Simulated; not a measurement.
# Ti_i (4-fold void) (+4) in a 96-atom cell of TiO2 (Pbcn)

Wanted: the geometry of Ti_i (4-fold void) at charge +4 in TiO2 (Pbcn), and the states that it brings. We take a cell of 96 host atoms with 1 Ti put in.

Method: plane-wave PAW DFT, r2SCAN; relaxation and single points of a defect supercell at fixed charge in a uniform background.

### Step 1. The structure

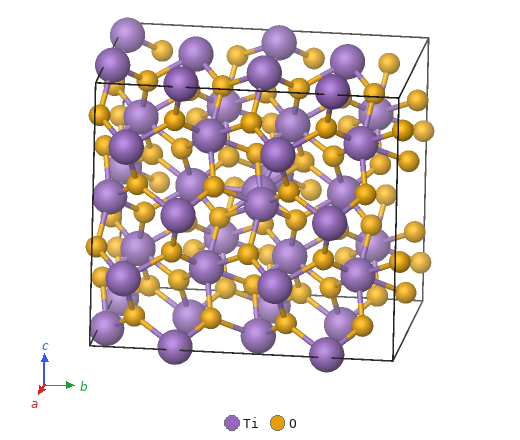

Start, viewed slightly off an axis; titanium purple, oxygen orange. Some periodic images of atoms are drawn too.

The cell holds 97 atoms: 33 Ti and 64 O. Its edges and angles: a = 9.092 Å, b = 11.028 Å, c = 9.789 Å, α = 90.0°, β = 90.0°, γ = 90.0°. It derives from TiO2 (space group Pbcn). Nearest the centre at fractional (0.312, 0.062, 0.378): Ti97 at 0.00 Å, O23 at 1.72 Å, O31 at 1.72 Å, O9 at 1.73 Å, Ti52 at 1.73 Å, O12 at 2.29 Å, O30 at 2.38 Å, O10 at 2.44 Å. The cell carries charge +4.

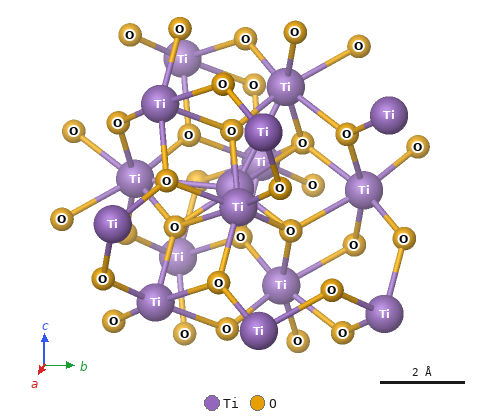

The atoms within 5 Å of the centre.

Known beforehand: the electronic dielectric constant, (8.12, 6.56, 7.66), and the static one, (96.87, 32.60, 88.33), computed on the host (DFPT, PBEsol, on the r2SCAN cell), and a cell off the functional's own equilibrium shifts the ionic part.

The cell's shortest repeat is 9.1 Å.

### Step 2. Geometry, r2SCAN

Each atom starts 0.05 Å or so off its site in a random direction. Forces are taken at one point at (¼, ¼, ¼). The cell holds 4 electrons fewer than the neutral one, with a uniform background that keeps it neutral on the whole.

Input file qp4.relax/input.yaml:

```yaml
crystal:
  lattice:
    - [9.09219236, 0.0, 0.0]
    - [0.0, 11.02767219, 0.0]
    - [0.0, 0.0, 9.78926936]
  atoms:
    - { symbol: Ti, position: [0.25, 0.33790918, 0.375] }
    - { symbol: Ti, position: [0.0, 0.41209082, 0.125] }
    - { symbol: Ti, position: [0.25, 0.16209082, 0.125] }
    - { symbol: Ti, position: [0.0, 0.08790918, 0.375] }
    - { symbol: O, position: [0.36443544, 0.30908056, 0.04041664] }
    - { symbol: O, position: [0.11443544, 0.44091944, 0.45958336] }
    - { symbol: O, position: [0.38556456, 0.44091944, 0.29041664] }
    - { symbol: O, position: [0.13556456, 0.30908056, 0.20958336] }
    - { symbol: O, position: [0.36443544, 0.19091944, 0.29041664] }
    - { symbol: O, position: [0.11443544, 0.05908056, 0.20958336] }
    - { symbol: O, position: [0.38556456, 0.05908056, 0.04041664] }
    - { symbol: O, position: [0.13556456, 0.19091944, 0.45958336] }
[... 2 atom lines left out ...]
    - { symbol: Ti, position: [0.25, 0.16209082, 0.625] }
[... 1 atom line left out ...]
    - { symbol: O, position: [0.36443544, 0.30908056, 0.54041664] }
[... 2 atom lines left out ...]
    - { symbol: O, position: [0.13556456, 0.30908056, 0.70958336] }
    - { symbol: O, position: [0.36443544, 0.19091944, 0.79041664] }
    - { symbol: O, position: [0.11443544, 0.05908056, 0.70958336] }
    - { symbol: O, position: [0.38556456, 0.05908056, 0.54041664] }
    - { symbol: O, position: [0.13556456, 0.19091944, 0.95958336] }
    - { symbol: Ti, position: [0.25, 0.83790918, 0.375] }
    - { symbol: Ti, position: [0.0, 0.91209082, 0.125] }
[... 2 atom lines left out ...]
    - { symbol: O, position: [0.36443544, 0.80908056, 0.04041664] }
    - { symbol: O, position: [0.11443544, 0.94091944, 0.45958336] }
    - { symbol: O, position: [0.38556456, 0.94091944, 0.29041664] }
    - { symbol: O, position: [0.13556456, 0.80908056, 0.20958336] }
    - { symbol: O, position: [0.36443544, 0.69091944, 0.29041664] }
[... 2 atom lines left out ...]
    - { symbol: O, position: [0.13556456, 0.69091944, 0.45958336] }
[... 1 atom line left out ...]
    - { symbol: Ti, position: [0.0, 0.91209082, 0.625] }
[... 2 atom lines left out ...]
    - { symbol: O, position: [0.36443544, 0.80908056, 0.54041664] }
    - { symbol: O, position: [0.11443544, 0.94091944, 0.95958336] }
    - { symbol: O, position: [0.38556456, 0.94091944, 0.79041664] }
    - { symbol: O, position: [0.13556456, 0.80908056, 0.70958336] }
[... 7 atom lines left out ...]
    - { symbol: Ti, position: [0.5, 0.08790918, 0.375] }
[... 3 atom lines left out ...]
    - { symbol: O, position: [0.63556456, 0.30908056, 0.20958336] }
    - { symbol: O, position: [0.86443544, 0.19091944, 0.29041664] }
    - { symbol: O, position: [0.61443544, 0.05908056, 0.20958336] }
[... 1 atom line left out ...]
    - { symbol: O, position: [0.63556456, 0.19091944, 0.45958336] }
[... 9 atom lines left out ...]
    - { symbol: O, position: [0.61443544, 0.05908056, 0.70958336] }
    - { symbol: O, position: [0.88556456, 0.05908056, 0.54041664] }
[... 1 atom line left out ...]
    - { symbol: Ti, position: [0.75, 0.83790918, 0.375] }
    - { symbol: Ti, position: [0.5, 0.91209082, 0.125] }
[... 3 atom lines left out ...]
    - { symbol: O, position: [0.61443544, 0.94091944, 0.45958336] }
    - { symbol: O, position: [0.88556456, 0.94091944, 0.29041664] }
    - { symbol: O, position: [0.63556456, 0.80908056, 0.20958336] }
[... 5 atom lines left out ...]
    - { symbol: Ti, position: [0.5, 0.91209082, 0.625] }
[... 10 atom lines left out ...]
    - { symbol: Ti, position: [0.312369, 0.062218, 0.378465] }
  host:
    repeats: [2, 2, 2]
    atoms:
      - { symbol: Ti, position: [0.5, 0.67581836, 0.75] }
      - { symbol: Ti, position: [0.0, 0.82418164, 0.25] }
      # ... 10 more atoms of the perfect host
total_charge: 4
basis:
  ecutwfc: 500
  xc_grid: 2
hamiltonian:
  xc: r2scan
  pseudopotentials: { kind: paw, paw: { folder: soft_1 } }
kpoints:
  mp_grid: { grid: [1, 1, 1], shift: [0.25, 0.25, 0.25] }
scf:
  occupations: { method: fixed }
  max_iter: 60
output:
  forces: true
  charged_corrections:
    epsilon: [8.12, 6.56, 7.66]
    static_epsilon: [96.87, 32.6, 88.33]
    defect_position: [0.312369, 0.062218, 0.378465]
relax:
  f_tol: 0.02
  max_steps: 80
  random_displacement: { amplitude: 0.05, seed: 9603 }
checkpoint:
  write: "../qp4.relax.run"
  compress: false
  write_wavefunctions: true
  write_every: 100000
```

On the command line:

```console
$ dft run input.yaml --threads 5 --pin off --max-ram 37683MiB --backend cuda --events-out ev --progress --plain --runs-dir out
```

Numbers of over 12 decimals in the logs are rounded to 6 here.

The log of the run:

```text
[... repeated set-up lines and file paths are left out, and long positions are rounded to six places ...]
Engine: dft, x86_64-unknown-linux-gnu
Pseudopotentials: kind: paw
Pseudopotential: Ti, paw, valence charge 12, recommended cutoff 500 eV (meta_gga), soft_1/Ti.paw
Pseudopotential: O, paw, valence charge 6, recommended cutoff 500 eV (meta_gga), soft_1/O.paw
Functional definition: r2SCAN
  parameter k0 = 0.174
  parameter k1 = 0.065
  parameter a1 = 4.9479
  exchange = r2scan_x(k0 = k0, k1 = k1, a1 = a1)
  correlation = r2scan_c
device memory: the entry about to start is reckoned to put 6.1 GiB on a device that reports 73.5 GiB free
GPU FFT provider: cuFFT
GPU libraries: cuBLAS 13.8.2, cuFFT 12.4.0, cuSOLVER 12.3.4
Crystal: 97 atoms, lattice volume = 981.528 Å³
Basis set: ecut = 500 eV, 24899 PW (Γ), exchange–correlation on 144×162×144 points (8 copies of the dense FFT grid, shifted against one another)
Bands: 485, of which v1, the nominal top of the filled ones, is band 388 counted from 1 (387 counted from 0)
Symmetry: 1 space group operations
k-points: 1
Non-local potential: Ti, projectors of the file, l = 0: 3, l = 1: 2, l = 2: 3, l = 3: 1
Non-local potential: O, projectors of the file, l = 0: 2, l = 1: 2, l = 2: 1
PAW form: soft (Blöchl's): semilocal exchange-correlation on the pseudo side does not see the compensation charge
PAW frozen core: Ti, regenerated for the run's functional (the file was generated under x = pbe(κ = 0.804, μ = 0.219515), c = pbe(β = 0.066725))
PAW frozen core: O, regenerated for the run's functional (the file was generated under x = pbe(κ = 0.804, μ = 0.219515), c = pbe(β = 0.066725))
PAW one-centre angular grid: Ti, 590 points (default); XC on 160 Gauss nodes
PAW one-centre angular grid: O, 302 points (default); XC on 160 Gauss nodes
Initial density: superposition of atomic densities (chi_scale 0.1, normalization cell, long waves kept (reshape's long-wave potential 0.44 eV rms))
Initial wavefunctions: pseudopotential atomic-orbital guess
GPU buffer pool allocated for 419904 grid points (all kernels)
GPU transforms: local potential and band sums: pruned to the plane-wave sphere, on 72×81×72
Functional: x = r2scan, c = r2scan; τ floored in thin density (d = 2e-4 eV/Å³)
SCF iter   1: F=—  HF=-119235.014533 eV  |F-HF|=—  |Δ(HF+E_count)|=         —  Δρ=1.20e-1  dr2=3.38e2  dr2_τ=1.39e1  ethr=3.10e-3  ⟨swp⟩=3.0  Hψ=1313  notcnv=0  defer=95
preconditioner: auto → Resta (q_TF=auto, 2.624 Å⁻¹)  ε∞=7.4  [insulator: Δε(μ)=0.053 eV  Ē_g=10.569 eV  n_scr=286 (ndim 8)  ℏωp=26.8 eV  f_vac=0.000  ε∞_Penn≈7.4]
SCF iter   2: F=—  HF=-119230.766776 eV  |F-HF|=—  |Δ(HF+E_count)|=    4.25e0  Δρ=7.65e-2  dr2=8.02e1  dr2_τ=8.71e0  ethr=3.10e-3  ⟨swp⟩=3.0  Hψ=1162  notcnv=0  defer=86
SCF iter   3: F=—  HF=-119220.467364 eV  |F-HF|=—  |Δ(HF+E_count)|=    1.03e1  Δρ=4.19e-2  dr2=2.41e1  dr2_τ=7.85e-1  ethr=3.10e-3  ⟨swp⟩=4.0  Hψ=902  notcnv=0  defer=94
SCF iter   4: F=—  HF=-119222.124342 eV  |F-HF|=—  |Δ(HF+E_count)|=    1.66e0  Δρ=7.61e-2  dr2=1.58e2  dr2_τ=3.58e0  ethr=3.10e-3  ⟨swp⟩=2.0  Hψ=910  notcnv=0  defer=94  recentre
SCF iter   5: F=—  HF=-119219.080340 eV  |F-HF|=—  |Δ(HF+E_count)|=    3.04e0  Δρ=1.75e-2  dr2=6.37e0  dr2_τ=2.42e-1  ethr=3.10e-3  ⟨swp⟩=3.0  Hψ=879  notcnv=0  defer=93
SCF iter   6: F=—  HF=-119218.790524 eV  |F-HF|=—  |Δ(HF+E_count)|=   2.90e-1  Δρ=1.15e-2  dr2=4.31e0  dr2_τ=7.34e-2  ethr=8.21e-4  ⟨swp⟩=2.0  Hψ=523  notcnv=0  defer=93
SCF iter   7: F=—  HF=-119218.438633 eV  |F-HF|=—  |Δ(HF+E_count)|=   3.52e-1  Δρ=7.58e-3  dr2=1.79e0  dr2_τ=3.34e-2  ethr=5.56e-4  ⟨swp⟩=3.0  Hψ=589  notcnv=0  defer=95
SCF iter   8: F=—  HF=-119218.263422 eV  |F-HF|=—  |Δ(HF+E_count)|=   1.75e-1  Δρ=4.64e-3  dr2=7.47e-1  dr2_τ=1.11e-2  ethr=2.30e-4  ⟨swp⟩=2.0  Hψ=520  notcnv=0  defer=95
SCF iter   9: F=—  HF=-119218.171555 eV  |F-HF|=—  |Δ(HF+E_count)|=   9.19e-2  Δρ=1.69e-3  dr2=4.39e-2  dr2_τ=1.80e-3  ethr=9.63e-5  ⟨swp⟩=3.0  Hψ=655  notcnv=0  defer=95
SCF iter  10: F=—  HF=-119218.164639 eV  |F-HF|=—  |Δ(HF+E_count)|=   6.92e-3  Δρ=1.76e-3  dr2=4.27e-2  dr2_τ=2.68e-3  ethr=5.66e-6  ⟨swp⟩=3.0  Hψ=909  notcnv=0  defer=95
SCF iter  11: F=—  HF=-119218.165429 eV  |F-HF|=—  |Δ(HF+E_count)|=   7.89e-4  Δρ=3.32e-4  dr2=1.39e-3  dr2_τ=1.42e-4  ethr=5.50e-6  ⟨swp⟩=2.0  Hψ=591  notcnv=0  defer=95
SCF iter  12: F=—  HF=-119218.168756 eV  |F-HF|=—  |Δ(HF+E_count)|=   3.33e-3  Δρ=1.54e-4  dr2=1.83e-4  dr2_τ=2.27e-5  ethr=1.80e-7  ⟨swp⟩=2.0  Hψ=749  notcnv=0  defer=95
SCF iter  13: F=—  HF=-119218.168775 eV  |F-HF|=—  |Δ(HF+E_count)|=   1.90e-5  Δρ=6.23e-5  dr2=4.16e-5  dr2_τ=4.10e-6  ethr=2.36e-8  ⟨swp⟩=2.0  Hψ=589  notcnv=0  defer=95
SCF iter  14: F=-119218.168773 eV  HF=-119218.168777 eV  |F-HF|=4.18e-6  |Δ(HF+E_count)|=   1.84e-6  Δρ=3.00e-5  dr2=8.71e-6  dr2_τ=1.10e-6  ethr=1.29e-9  ⟨swp⟩=2.0  Hψ=1526  notcnv=0
SCF 1 converged in 14 iterations: F = -119218.168773 eV  dr2 = 8.71e-6
  greatest PAW one-centre occupation: 1.003 electrons in one spin orbital (limit 2), on the Ti atom at site 96 (counted from 0), in its partial waves of l = 1
relax step   1: F+E_penalty+E_count = -119218.16877282 eV  Δ(F+E_penalty+E_count) = +0.000e0 eV  max|allowed force component| = 2.830e1 eV/Å  Δτ_max = 0.0000 Å  (14 SCF iters, dr2 threshold 1.00e-5 eV, accepted)
[... the SCF cycles and remarks between the steps are left out from here to the last step ...]
relax step   2: F+E_penalty+E_count = -119228.95449286 eV  Δ(F+E_penalty+E_count) = -1.079e1 eV  max|allowed force component| = 1.298e1 eV/Å  Δτ_max = 0.1911 Å  (7 SCF iters, dr2 threshold 1.00e-4 eV, accepted)
relax step   3: F+E_penalty+E_count = -119233.24548739 eV  Δ(F+E_penalty+E_count) = -4.291e0 eV  max|allowed force component| = 2.906e0 eV/Å  Δτ_max = 0.1977 Å  (7 SCF iters, dr2 threshold 1.00e-4 eV, accepted)
relax step   4: F+E_penalty+E_count = -119234.04301338 eV  Δ(F+E_penalty+E_count) = -7.975e-1 eV  max|allowed force component| = 2.502e-1 eV/Å  Δτ_max = 0.1903 Å  (7 SCF iters, dr2 threshold 1.00e-4 eV, accepted)
relax step   5: F+E_penalty+E_count = -119234.07250511 eV  Δ(F+E_penalty+E_count) = -2.949e-2 eV  max|allowed force component| = 1.813e-1 eV/Å  Δτ_max = 0.0346 Å  (7 SCF iters, dr2 threshold 3.91e-6 eV, accepted)
relax step   6: F+E_penalty+E_count = -119234.08387482 eV  Δ(F+E_penalty+E_count) = -1.137e-2 eV  max|allowed force component| = 3.071e-2 eV/Å  Δτ_max = 0.0106 Å  (7 SCF iters, dr2 threshold 2.05e-6 eV, accepted)
SCF iter   1: F=—  HF=-119234.075228 eV  |F-HF|=—  |Δ(HF+E_count)|=         —  Δρ=2.77e-4  dr2=5.93e-4  dr2_τ=7.16e-3  ethr=1.48e-6  ⟨swp⟩=4.0  Hψ=919  notcnv=0  defer=95
SCF iter   2: F=—  HF=-119234.077255 eV  |F-HF|=—  |Δ(HF+E_count)|=   2.03e-3  Δρ=1.52e-4  dr2=1.48e-4  dr2_τ=1.58e-5  ethr=7.64e-8  ⟨swp⟩=2.0  Hψ=906  notcnv=0  defer=92
SCF iter   3: F=—  HF=-119234.077229 eV  |F-HF|=—  |Δ(HF+E_count)|=   2.56e-5  Δρ=7.13e-5  dr2=4.64e-5  dr2_τ=5.32e-6  ethr=1.91e-8  ⟨swp⟩=2.0  Hψ=633  notcnv=0  defer=92
SCF iter   4: F=—  HF=-119234.084224 eV  |F-HF|=—  |Δ(HF+E_count)|=   6.99e-3  Δρ=2.14e-5  dr2=3.55e-6  dr2_τ=5.37e-7  ethr=5.98e-9  ⟨swp⟩=2.0  Hψ=640  notcnv=0  defer=92
SCF iter   5: F=—  HF=-119234.084224 eV  |F-HF|=—  |Δ(HF+E_count)|=   7.12e-7  Δρ=1.08e-5  dr2=7.31e-7  dr2_τ=8.06e-8  ethr=4.57e-10  ⟨swp⟩=2.0  Hψ=645  notcnv=0  defer=92
SCF iter   6: F=—  HF=-119234.084225 eV  |F-HF|=—  |Δ(HF+E_count)|=   3.03e-7  Δρ=5.09e-6  dr2=2.63e-7  dr2_τ=2.58e-8  ethr=9.42e-11  ⟨swp⟩=2.0  Hψ=649  notcnv=0  defer=92
SCF iter   7: F=-119234.084225 eV  HF=-119234.084225 eV  |F-HF|=2.62e-10  |Δ(HF+E_count)|=   3.24e-8  Δρ=1.46e-6  dr2=1.28e-8  dr2_τ=1.57e-9  ethr=1.29e-11  ⟨swp⟩=4.0  Hψ=1430  notcnv=0
SCF 7 converged in 7 iterations: F = -119234.084225 eV  dr2 = 1.28e-8
relax step   7: F+E_penalty+E_count = -119234.08422450 eV  Δ(F+E_penalty+E_count) = -3.497e-4 eV  max|allowed force component| = 1.134e-2 eV/Å  Δτ_max = 0.0032 Å  (7 SCF iters, accepted)
NSCF: frozen V_eff on 1 k-points
the band table was solved once a step of the walk had ended and its energy, with any forces and stress, was formed, with the checks that follow a solve (2344 applications of the Hamiltonian). They found nothing against the state; [...]
iter 1 solved again at ethr=1.78e-12 eV; its pass at ethr=3.10e-3 eV (dr2=1.38e-8 eV) is discarded
SCF iter   1: F=—  HF=-119234.084224 eV  |F-HF|=—  |Δ(HF+E_count)|=         —  Δρ=1.46e-6  dr2=1.29e-8  dr2_τ=1.57e-9  ethr=1.78e-12  ⟨swp⟩=2.0  Hψ=1733  notcnv=0
SCF iter   2: F=-119234.084225 eV  HF=-119234.084224 eV  |F-HF|=1.16e-9  |Δ(HF+E_count)|=   2.65e-9  Δρ=7.96e-7  dr2=4.19e-9  dr2_τ=4.70e-10  ethr=1.66e-12  ⟨swp⟩=3.0  Hψ=1069  notcnv=0
SCF 8 converged in 2 iterations: F = -119234.084225 eV  dr2 = 4.19e-9
NSCF: frozen V_eff on 1 k-points
the band table was solved once a step of the walk had ended and its energy, with any forces and stress, was formed, with the checks that follow a solve (1738 applications of the Hamiltonian). They found nothing against the state; [...]
SCF converged after 2 iterations
Free energy (F): -119234.084225 eV
Harris-Foulkes:  -119234.084224 eV  (|F-HF|=1.16e-9)
Internal energy: -119234.084225 eV  (E = F + TS)
E sigma→0 (E₀):  -119234.084225 eV
Fermi energy:    8.708142 eV
--- Per-component energies (eV) ---
  E_band       = -6906.436683
  E_kinetic    = 20029.856439
  E_local      = -50071.654305  (includes V_loc(G=0)·N_el)
  E_nonlocal   = 5131.692540
  E_hartree    = 18875.044462
  E_xc         = -8272.156722
  E_vxc        = -11884.826005  (∫ρ·V_xc dr)
  E_paw        = -45108.032726  (= ΣΔE_a)
  E_vpaw       = -8621.412323  (= ΣTr[D̂ρ^β])
  E_aug_tail   = 0.016567  (compensation charges beyond the density's cutoff)
  E_vtau       = 759.800234  (kinetic-family band-sum trace: ∫τ·v_τ [+ j·A + Jᵃ·Aᵃ] dr)
  E_ewald      = -59808.442187
  E_core_change = -10.408292  (= ΣΔE_core)
  E_smearing   = -0.000000  (= −TS)
  E_closure    = 0.000000  (closes the sum)
  E_deformation_potential = 78.168824  (in the stress; not in F)
  Σ components = -119234.084225   (vs F -119234.084225, Δ=0.00e0)
--- Forces (eV/Å), atoms counted from 1 ---
  atom   1  Ti     0.00077804     0.00201499    -0.00364157
  atom   2  Ti     0.00144251     0.00521457    -0.00125077
  [... 6 atoms left out ...]
  atom   9  O      0.00268572     0.00168030    -0.00057437
  atom  10  O     -0.00006141    -0.00107236     0.00193430
  [... 1 atom left out ...]
  atom  12  O     -0.00081523    -0.00079723     0.00058536
  [... 2 atoms left out ...]
  atom  15  Ti     0.00175669     0.01000714     0.00492804
  [... 7 atoms left out ...]
  atom  23  O     -0.00587324    -0.00247687    -0.00147832
  [... 1 atom left out ...]
  atom  25  Ti    -0.00349041    -0.01129439     0.00327923
  [... 4 atoms left out ...]
  atom  30  O      0.01050024     0.00544610    -0.00144246
  atom  31  O     -0.00503940     0.00549440     0.00232754
  [... 20 atoms left out ...]
  atom  52  Ti    -0.00451344    -0.00227728    -0.00013133
  [... 44 atoms left out ...]
  atom  97  Ti     0.00107213    -0.00725265    -0.00779452
  max |Σ_I F_I| component: 5.12e-3 eV/Å
--- Charged-cell corrections in eV (Makov–Payne, q = +4.000 e, ε = [96.870, 32.600, 88.330]) ---
  F (periodic)     = -119234.084225  (uncorrected; the corrections below are reported, never added to it)
  E_corr1          = +0.406724  (monopole, q²α_M/2ε̄L, of the cell on which ε is isotropic)
  F Makov-Payne    = -119233.677500  (F + E_corr1; no measured alignment; for a localised charge, not one spread in a band: unchecked)
  no potential alignment in this run, which stands beside a crystal: run the host's input off dft write-host-input, and read the two finished runs by dft place-levels (neither reads a slab, a wire or a sheet, whose cell leaves a vacuum)
--- Band table (eV) ---
  k-point 0: bands = ["-49.8435", "-49.7690", "-49.7673", "-49.7666", [... 477 left out ...] "13.7510", "13.7981", "13.8734", "13.9284"]
--- Relaxed structure (7 steps of the walk, 7 accepted, 0 SCFs on fresh bases) ---
  F+E_penalty+E_count = -119234.08422450 eV   max|allowed force component| = 1.134e-2 eV/Å
  atoms:
    - { symbol: Ti, position: [0.251488, 0.340130, 0.374712] }
    - { symbol: Ti, position: [0.004981, 0.412327, 0.124425] }
    [... 6 atoms left out ...]
    - { symbol: O, position: [0.366531, 0.180250, 0.293219] }
    - { symbol: O, position: [0.121002, 0.062599, 0.218455] }
    [... 1 atom left out ...]
    - { symbol: O, position: [0.136176, 0.180171, 0.456569] }
    [... 2 atoms left out ...]
    - { symbol: Ti, position: [0.249493, 0.171370, 0.640228] }
    [... 7 atoms left out ...]
    - { symbol: O, position: [0.382017, 0.062664, 0.531234] }
    [... 1 atom left out ...]
    - { symbol: Ti, position: [0.251460, 0.796925, 0.374694] }
    [... 4 atoms left out ...]
    - { symbol: O, position: [0.121563, 0.938254, 0.455494] }
    - { symbol: O, position: [0.381166, 0.938306, 0.293951] }
    [... 20 atoms left out ...]
    - { symbol: Ti, position: [0.541124, 0.088112, 0.372768] }
    [... 44 atoms left out ...]
    - { symbol: Ti, position: [0.251492, 0.049476, 0.375119] }
```

Run time: 14 s. Hardware: 1 × NVIDIA H100 80GB HBM3 with 5 threads of AMD EPYC 7R13 (Zen 3), shared host; peak memory 2.1 GiB; 24 s of CPU time.

Relaxation path:

```
step  energy less that of the first step (eV)  largest force component (eV/Å)
   1                                   0.0000                         28.2980
   2                                 -10.7857                         12.9762
   3                                 -15.0767                          2.9062
   4                                 -15.8742                          0.2502
   5                                 -15.9037                          0.1813
   6                                 -15.9151                          0.0307
   7                                 -15.9155                          0.0113
```

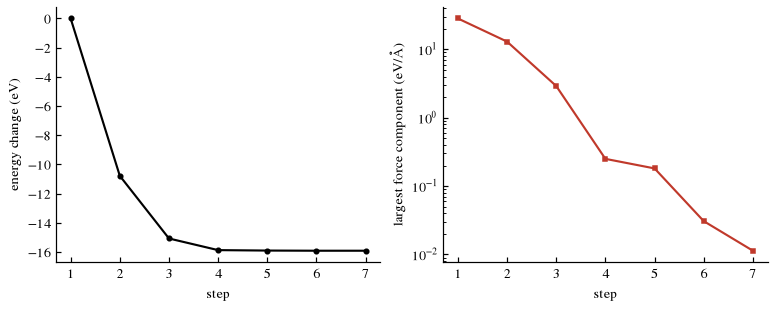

Energy and largest force along the relaxation.

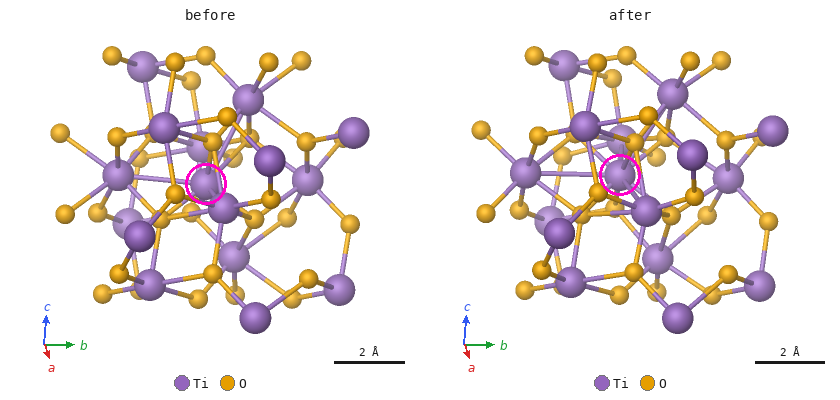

Before and after: the atoms that start within 5 Å of the centre. Ti97, which moves most, is ringed if it is among them.

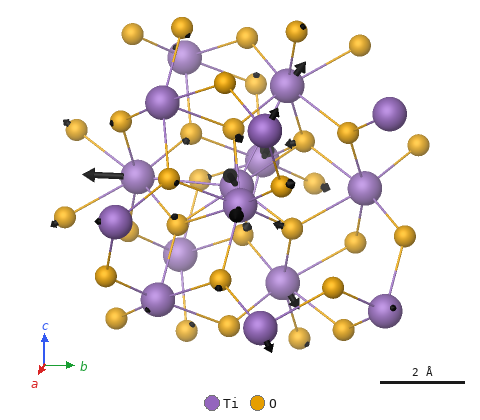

Displacements in the relaxation from the typed sites near the centre, exaggerated, the mean shift taken out; the longest in the cell stands for 0.58 Å.

The atoms that moved most (Å, from the sites as typed, ahead of the random displacement, the mean shift of all atoms taken out):

```
atom      dx      dy      dz  length
Ti97  -0.561  -0.137  -0.030   0.578
Ti25   0.006  -0.448   0.000   0.448
Ti52   0.367   0.006  -0.019   0.367
 Ti4  -0.354   0.007   0.018   0.354
Ti15  -0.012   0.106   0.152   0.186
 Ti3   0.022   0.103  -0.149   0.183
Ti51   0.019   0.066  -0.127   0.144
Ti63  -0.008   0.065   0.127   0.143
```

The largest force component ends at 0.0113 eV/Å, within the tolerance of 0.02 eV/Å. The energy fell by 15.92 eV, counted from the randomly displaced start.

Neighbours of Ti97 at the end:

```
atom  distance (Å)
 O30         1.876
 O31         1.877
 O23         1.940
 O10         1.944
 O12         1.953
  O9         1.954
Ti52         2.668
 Ti4         2.668
```

(Part 1 of 2 ends here.)

[Logs are printed without paths, hosts, clocks, repeated set-up lines and the standing remarks that a program may print on its own settings, such as how far it seeks lower states.]

[Hosts, paths, dates, database ids (printed as entryN), source tags and the programs' standing remarks are cut or masked in the printed files.]

[A defect's name tells the site on which it was built; relaxed atoms can leave that site.]

[For some hosts the program warned that the k-mesh of the response run may be too coarse for force constants and the static dielectric constant; such warnings are not shown here.]
